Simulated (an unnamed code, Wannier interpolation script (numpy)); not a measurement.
# SrHg: Hall response at cheaper and tighter settings, part 2 of 2

Cheaper and tighter settings are run for SrHg. Which results move, and what do they cost?

unnamed code; PBE, plane waves, spinors with spin–orbit coupling; Wannier interpolation.

So far. Step 8 (Self-consistent run, the unnamed code): The run, held to time reversal, converged; its Fermi energy lies at 10.48 eV on this program's zero. Step 8 (Self-consistent run, the unnamed code): Against the run before, the free energy moves by 15 meV an atom.

## (9) Wannier functions

Level of this step: PBE plane-wave DFT on spinors with spin-orbit coupling, PAW potentials; Wannier functions (unnamed code).

The Wannier step is made anew for this run.

Trial orbitals: Sr 5s, Sr 5p, Sr 4d, Hg 6s, Hg 6p and Hg 5d (36 spinor functions). The windows are counted from the Fermi energy of the run before: outer to 25.2 eV above it, frozen to 4.0 eV.

The input, input.yaml:

```yaml
crystal:
  lattice:
    - [3.955, 0.0, 0.0]
    - [0.0, 3.955, 0.0]
    - [0.0, 0.0, 3.955]
  atoms:
    - { symbol: Sr, position: [0.5, 0.5, 0.5] }
    - { symbol: Hg, position: [0.0, 0.0, 0.0] }
kpoints:
  mp_grid: { grid: [7, 7, 7] }
scf:
  occupations: { method: fermi_dirac, width: 0.05 }
  n_extra_bands: 24
  max_iter: 120
hamiltonian:
  xc: pbe
magnetization:
  noncollinear: true
  spin_orbit: true
checkpoint:
  read: ck
output:
  wannier:
    kmesh: [4, 4, 4]
    projections:
      - { species: Sr, l: s, shell: 5 }
      - { species: Sr, l: p, shell: 5 }
      - { species: Sr, l: d, shell: 4 }
      - { species: Hg, l: s, shell: 6 }
      - { species: Hg, l: p, shell: 6 }
      - { species: Hg, l: d, shell: 5 }
    seedname: w
    disentanglement: { window: [2.2, 35.73], frozen_window: [2.2, 14.48] }
```

On the command line:

```bash
dft run input.yaml --threads 4 --pin off --max-ram 9216MiB --backend cpu --events-out ev --progress --plain --runs-dir out
```

Numbers of over 12 decimals in the logs are rounded to 6 here.

Log:

```text
[...]
Crystal: 2 atoms, lattice volume = 61.864 Å³
Basis set: ecut = 420 eV, 1213 PW (Γ)
Bands: 54, of which v1, the nominal top of the filled ones, is band 30 counted from 1 (29 counted from 0)
Symmetry: 48 space group operations + 48 with time reversal
[...]
k-points: 20 of 343
Projection manifold: j_resolved (fully-relativistic pseudo-atomic orbitals)
[...]
k-point 0: bands = [... 26 lower, 4.3162, 4.3162, 12.1609, 12.1609, 12.1609, 12.1609, 13.6853, 13.6853, ... 20 higher]
  k-point 1: bands = [... 26 lower, 4.3090, 4.3090, 11.6036, 11.6036, 12.1705, 12.1705, 13.4749, 13.4749, ... 20 higher]
  k-point 2: bands = [... 26 lower, 4.7534, 4.7534, 9.9432, 9.9432, 12.1932, 12.1932, 12.9869, 12.9869, ... 20 higher]
  k-point 19: bands = [... 26 lower, 7.5060, 7.5060, 9.4891, 9.4891, 10.0310, 10.0310, 10.6039, 10.6039, ... 20 higher]
[key lines of the parts left out:]
SCF converged after 3 iterations
Magnetization: |M| = 0.0000 μB,  M = (+0.0000, +0.0000, +0.0000) μB
Free energy (F): -17400.066950 eV
Fermi energy:    10.482720 eV
```

It took 10 s on 4 threads of Intel Xeon 6975P-C (Granite Rapids), shared host; peak memory 0.87 GiB; 34 s of CPU time.

The run wrote the overlaps, projections and energies for the next step.

## (10) Sums over the zone

The script again builds its own model from the overlaps and sums it.

The input, berry.in:

```
seed = w
model = projections
fermi_energy = 10.48272
temperature = 100
threads = 4
electrons = 14
meshes = 24 24 24  52 52 52  80 80 80
reduce_mesh = true
outer_window = 2.2 35.67
frozen_window = 2.2 14.48
subspace_iterations = 15
spread_steps = 150
start = atomic
broadening = 0.05
bands_file = bands.tsv
path = 0 0 0  0 0.5 0  0.5 0.5 0  0 0 0  0.5 0.5 0.5  0 0.5 0
check_window = 1.5
```

On the command line:

```bash
python berry.py berry.in
```

Log:

```text
Wannier interpolation of Berry-phase quantities

 bands 86, functions 36, k-points 64 (4 4 4), neighbours 6
 states in the outer window: 64 to 68; frozen: 18 to 22
 subspace: Omega_I = 43.3643 A^2 after 15 iterations; least singular value of the projections 8.36e-02; spread descent 30 steps; share on the trial orbitals 0.9900
 total spread 70.7268 A^2
   n      centre (A)                     spread (A^2)
   1    1.9775    1.9775    1.9775     2.5886
   2    1.9775    1.9775    1.9775     2.5886
   3    1.9775    1.9775    1.9775     3.3534
   4    1.9775    1.9775    1.9775     3.3534
   5    1.9775    1.9775    1.9775     3.3534
   6    1.9775    1.9775    1.9775     3.3534
[...]
sums are averaged over 96 operations of the point group (48 with time reversal)
 Fermi level of the model for 14 electrons at 100 K: 10.5599 eV (+77 meV from the typed one)

 bands on the path within 1.5 eV of the Fermi level: miss against the run's own, r.m.s. 16.1 meV, largest 49 meV (452 levels)
 model ready after 6 s

 anomalous Hall conductivity at the Fermi level (S/cm)
   mesh            T = 0: yz          zx          xy    |  T: yz          zx          xy       seconds   points summed
   24   24   24          0.0         0.0         0.0  |         0.0         0.0         0.0       7.5     13824
   52   52   52          0.0         0.0         0.0  |         0.0         0.0         0.0       3.0      5376
   80   80   80          0.0         0.0         0.0  |         0.0         0.0         0.0      10.0     18304
 mesh 24 24 24: spin Hall z:xy x:yz y:zx     -54.7     -54.7     -54.7; orbital    1066.5    1066.5    1066.5; Nernst   0.000   0.000   0.000
 mesh 52 52 52: spin Hall z:xy x:yz y:zx     -57.0     -57.0     -57.0; orbital    1065.7    1065.7    1065.7; Nernst   0.000   0.000   0.000
 mesh 80 80 80: spin Hall z:xy x:yz y:zx     -56.7     -56.7     -56.7; orbital    1066.2    1066.2    1066.2; Nernst   0.000   0.000   0.000
 largest part removed by the averaging on the shifted mesh 24 24 24 (noise of model and mesh): ahc 0, shc 1, ohc 2

 at the Fermi level, T = 100 K: states below 13.999, density of states 1.278 /eV a cell
[...]
plasma energies xx yy zz (eV):    4.654    4.654    4.654
[...]
spin Hall conductivity ((hbar/e) S/cm); rows current, columns field
   x         0.0        0.0        0.0
             0.0        0.0      -56.7
             0.0       56.7        0.0
   y         0.0        0.0       56.7
             0.0        0.0        0.0
           -56.7        0.0        0.0
   z         0.0      -56.7        0.0
            56.7        0.0        0.0
             0.0        0.0        0.0
 orbital (atom-centred) Hall conductivity ((hbar/e) S/cm); rows current, columns field
   x         0.0        0.0        0.0
             0.0        0.0     1066.2
             0.0    -1066.2        0.0
   y         0.0        0.0    -1066.2
             0.0        0.0        0.0
          1066.2        0.0        0.0
   z         0.0     1066.2        0.0
         -1066.2        0.0        0.0
             0.0        0.0        0.0
[...]
done after 26 s
```

Elapsed: 26 s, on 4 threads; peak memory 0.33 GiB; 92 s of CPU time.

Counting electrons on the dense mesh moves the Fermi energy by +77 meV from the typed one; the mesh and smearing of the self-consistent run and the miss of the model all enter. All sums of the script use the moved value.

The model follows the run's bands within 1.5 eV of the Fermi energy to 16 meV r.m.s. and 49 meV at worst, inside the 50 and 400 meV that were set as limits.

On the meshes from coarse to fine the spin Hall component z:xy at 100 K reads -55, -57 and -57 (hbar/e) S/cm. The last step changes it by under 1 %, so at the Fermi energy the sum has settled for this model.

## (11) Side by side

| run | spin Hall conductivity ((hbar/e) S/cm) | miss along the path near the Fermi energy, r.m.s. (eV) | core-minutes |
| --- | --- | --- | --- |
| 420 eV, SCF 5×5×5, Wannier 4×4×4 | -54 | 0.0180 | 2.7 |
| 420 eV, SCF 7×7×7, Wannier 4×4×4 | -57 | 0.0161 | 2.8 |

The runs together, line z:xy. The spin Hall conductivity, z:xy by shift of the Fermi energy, zero at the neutral filling; values in (hbar/e) S/cm:

| shift of the Fermi energy (eV) | 420 eV, SCF 5×5×5, Wannier 4×4×4 | 420 eV, SCF 7×7×7, Wannier 4×4×4 |
| --- | --- | --- |
| -1.4 | 3.10 | 3.10 |
| -1.2 | 23.5 | 22.4 |
| -1.0 | 70.9 | 66.6 |
| -0.8 | 93.7 | 91.3 |
| -0.6 | -34.8 | -26.7 |
| -0.4 | -157 | -156 |
| -0.2 | -136 | -138 |
| 0.0 | -54.5 | -56.7 |
| 0.2 | 126 | 125 |
| 0.4 | 171 | 177 |
| 0.6 | 180 | 186 |
| 0.8 | 162 | 164 |
| 1.0 | 102 | 90.3 |
| 1.2 | 30.7 | 10.2 |
| 1.4 | -12.1 | -23.4 |

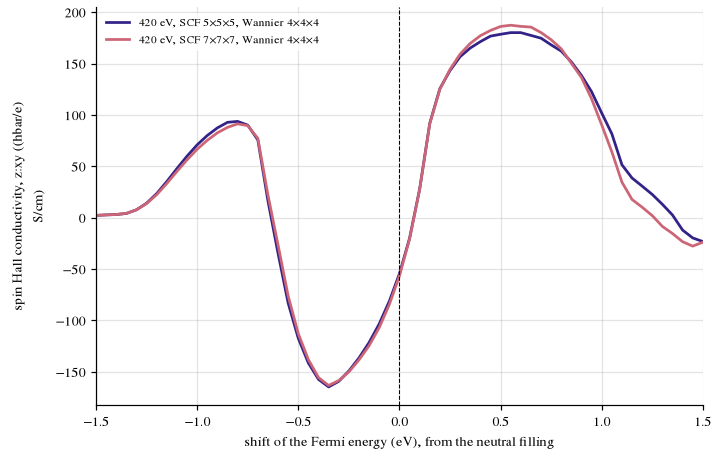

Spin Hall conductivity, z:xy, plotted against shift of the Fermi energy.

## (12) Outcome

```
spin Hall conductivity z:xy, 420 eV, SCF 5×5×5, Wannier 4×4×4 : -54 (hbar/e) S/cm
spin Hall conductivity z:xy, 420 eV, SCF 7×7×7, Wannier 4×4×4 : -57 (hbar/e) S/cm
```

**Reading.** Runs whose values don't stand are left out. From the first to the last of the runs compared the spin Hall conductivity goes from -54 to -57 (hbar/e) S/cm, at 1.0 times the cost; the last two runs agree within 6 %. Only the intrinsic part is computed; wherever there are carriers, scattering adds side-jump and skew parts of either sign.

[Logs and program files are shortened in this print: banners, set-up blocks, solver, clock and traceback lines can be left out without a mark of their own.]

[Logs are printed without paths, hosts, clocks, repeated set-up lines and the standing remarks that a program may print on its own settings, such as how far it seeks lower states.]

[Hosts, paths, dates, database ids (printed as entryN), source tags and the programs' standing remarks are cut or masked in the printed files.]

[Where a cell is said to come from a database of computed structures, the database is the Materials Project.]

[Lattice constants of own cells that a recipe calls measured were typed without a cited source.]
